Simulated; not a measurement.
# N2 (nitrogen), step by step

Aim: a single-point energy (singlet N2, r2SCANh-D3(BJ)/STO-3G), then the energy (quartet N, U-r2SCANh-D3(BJ)/STO-3G), then the energy (quartet N, U-r2SCANh-D3(BJ)/STO-3G), then the energy (quartet N, U-r2SCANh-D3(BJ)/STO-3G), then the energy (quartet N, U-r2SCANh-D3(BJ)/STO-3G) of N2 and its partners. 

The results are computed with an electronic-structure code.

1 further run of the same task is left out (set aside as unsound or not needed).

**Experimental background.**

Active Thermochemical Tables quotes, for the gas at 298.15 K: atomisation enthalpy 944.87 kJ/mol.

How close the calculation comes is told below.

### 1 The system as given

The species is N2 (2 atoms), meant as a singlet with charge 0. SMILES: `N#N`. Geometry: relaxed at PBE0-D4/def2-TZVP.

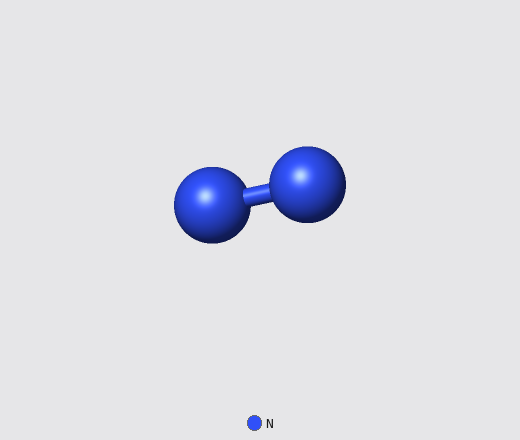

The structure, seen from a chosen angle (nitrogen blue).

### 2 A single-point energy at r2SCANh-D3(BJ)/STO-3G (run 1)

molecule.yaml reads:

```yaml
basis:
  gaussian: {orbitals: STO-3G}
crystal:
  periodic: [false, false, false]
  atoms:
    - {symbol: N, position_ang: [0.465500, -0.150300, 0.239800]}
    - {symbol: "N", position_ang: [-0.465500, 0.150300, -0.239800]}
hamiltonian: {xc: {name: r2SCANh}, dispersion: d3bj}
```

The run is started by

```sh
$ dft run molecule.yaml --threads 1 --pin off --max-ram 2610MiB --events-out events.jsonl --progress --plain --runs-dir runs
```

Log:

```text
Warning: the engine holds no damping parameters fitted to this dispersion correction and functional, so the run takes those fitted to r2scanh beside the three-body term, which d3bj leaves out (hamiltonian.dispersion, under Limitations)
Warning: RAYON_NUM_THREADS=1 ignored (pool sized by the plan → 1); use --threads N
Functional definition: r2SCANh
  name "r2SCANh"
  parameter a = 0.1
  parameter k0 = 0.174
  parameter k1 = 0.065
  parameter a1 = 4.9479
  exchange = (1 - a)*r2scan_x(k0 = k0, k1 = k1, a1 = a1) + a*exact_x
  correlation = r2scan_c
133 factors; integrals over basis functions are off by at most 3.0e-6 eV
mean field evaluation 1: about -2938.7582 eV, gradient 4.4e0 eV
mean field evaluation 2: about -2938.8144 eV, gradient 2.3e-1 eV
mean field evaluation 4: about -2938.7710 eV, gradient 1.3e-1 eV
mean field evaluation 8: about -2938.7710 eV, gradient 1.4e-5 eV
mean field -2938.77104145 eV, -107.9978438029 hartree, gradient 1.4e-5 eV, S^2 0.000000; 0 other end points of the search recorded, 0 dependent functions left out
reference -2938.77104282 eV, -107.9978438532 hartree; 7, 7 occupied and 3, 3 virtual orbitals, 133 factors
Total energy: -2938.77391651 eV, -107.9979494592 hartree
```

Wall time 0.42 s (1 thread of Arm Neoverse V2, shared host).

### 3 The N atom: the energy at U-r2SCANh-D3(BJ)/STO-3G (run 2)

run.yaml reads:

```yaml
crystal:
  periodic: [false, false, false]
  atoms:
    - symbol: N
      position_ang: [-0.465500, 0.150300, -0.239800]
basis:
  gaussian: {orbitals: STO-3G}
magnetization: {spin_polarized: true, initial_magnetization: 3}
hamiltonian: {xc: {name: r2SCANh}, dispersion: d3bj}
```

The run is started by

```sh
$ dft run run.yaml --threads 1 --pin off --max-ram 2610MiB --events-out events.jsonl --progress --plain --runs-dir runs
```

Log, cut to the lines that bear on the results:

```text
Warning: the engine holds no damping parameters fitted to this dispersion correction and functional, so the run takes those fitted to r2scanh beside the three-body term, which d3bj leaves out (hamiltonian.dispersion, under Limitations)
Warning: RAYON_NUM_THREADS=1 ignored (pool sized by the plan → 1); use --threads N
[... 8 set-up lines as earlier in the session ...]
15 factors; integrals over basis functions are off by at most 1.1e-6 eV
mean field evaluation 1: about -1466.1390 eV, gradient 1.2e-10 eV
mean field evaluation 2: about -1466.1284 eV, gradient 4.4e-10 eV
mean field -1466.12837646 eV, -53.8792240575 hartree, gradient 0.0e0 eV, S^2 3.750000; 0 other end points of the search recorded, 0 dependent functions left out
reference -1466.12837791 eV, -53.8792241107 hartree; 5, 2 occupied and 0, 3 virtual orbitals, 15 factors
Total energy: -1466.12837791 eV, -53.8792241107 hartree
```

Run time: 0.34 s. Hardware: 1 thread of Arm Neoverse V2, shared host.

### 4 N among ghost functions: the energy at U-r2SCANh-D3(BJ)/STO-3G (with ghost functions) (run 3)

in.yaml reads:

```yaml
crystal:
  periodic: [false, false, false]
  atoms:
    - {symbol: N, position_ang: [-0.465500, 0.150300, -0.239800]}
basis:
  gaussian:
    orbitals: STO-3G
    ghost_atoms: [{symbol: N, position_ang: [0.465500, -0.150300, 0.239800]}]
magnetization:
  spin_polarized: true
  initial_magnetization: 3
hamiltonian:
  xc: {name: r2SCANh}
  dispersion: d3bj
```

Run the same way, it converges to -53.88793 Eh (log not shown).

### 5 The N atom: a single-point energy at U-r2SCANh-D3(BJ)/STO-3G (run 4)

job.yaml reads:

```yaml
crystal:
  periodic: [false, false, false]
  atoms:
    - symbol: "N"
      position_ang: [0.465500, -0.150300, 0.239800]
basis:
  gaussian:
    orbitals: STO-3G
magnetization:
  spin_polarized: true
  initial_magnetization: 3
hamiltonian:
  xc: {name: r2SCANh}
  dispersion: d3bj
```

Run the same way, it converges to -53.87922 Eh (log not shown).

### 6 N among ghost functions: the energy at U-r2SCANh-D3(BJ)/STO-3G (with ghost functions) (run 5)

in.yaml reads:

```yaml
basis:
  gaussian:
    orbitals: STO-3G
    ghost_atoms: [{symbol: N, position_ang: [-0.465500, 0.150300, -0.239800]}]
crystal:
  periodic: [false, false, false]
  atoms:
    - symbol: N
      position_ang: [0.465500, -0.150300, 0.239800]
magnetization:
  spin_polarized: true
  initial_magnetization: 3
hamiltonian:
  xc: {name: r2SCANh}
  dispersion: d3bj
```

Run the same way, it converges to -53.88793 Eh (log not shown).

### 7 What came out

```
                                                                                                          quantity          value
                                                                        run 1, r2SCANh-D3(BJ)/STO-3G: total energy  -107.99795 Eh
                                                                   run 1, r2SCANh-D3(BJ)/STO-3G: dispersion energy   -0.28 kJ/mol
                                                                                       N atom, run 2: total energy   -53.87922 Eh
                                                                                               N atom, run 2: ⟨S²⟩          3.750
                                                                      N among ghost functions, run 3: total energy   -53.88793 Eh
                                                                              N among ghost functions, run 3: ⟨S²⟩          3.751
                                                                                       N atom, run 4: total energy   -53.87922 Eh
                                                                                               N atom, run 4: ⟨S²⟩          3.750
                                                                      N among ghost functions, run 5: total energy   -53.88793 Eh
                                                                              N among ghost functions, run 5: ⟨S²⟩          3.751
                                                                                     electronic atomisation energy       6.517 eV
              interaction energy of the rigid parts N and N (parts in their own basis; closest atoms 1.09 Å apart)      -6.517 eV
interaction energy of the rigid parts N and N (parts in the whole basis, counterpoise; closest atoms 1.09 Å apart)      -6.043 eV
```

What this shows: Taking the molecule apart into free atoms costs 6.52 eV (629 kJ/mol), before zero-point energy and without spin-orbit coupling. With the thermal term of HF/def2-mTZVP and the atoms' spin-orbit lowering this is an atomisation enthalpy of 616 kJ/mol at 298 K; the measured one is 945 kJ/mol (Active Thermochemical Tables), an error of -329 kJ/mol. In a minimal basis such a difference can be off by several eV, whatever the method. The interaction energy of the rigid parts N and N (parts in their own basis; closest atoms 1.09 Å apart) is −6.52 eV (−629 kJ/mol): the parts attract. Without counterpoise this holds the superposition error of the basis. The interaction energy of the rigid parts N and N (parts in the whole basis, counterpoise; closest atoms 1.09 Å apart) is −6.04 eV (−583 kJ/mol): the parts attract. The basis-set superposition error is 45.7 kJ/mol.
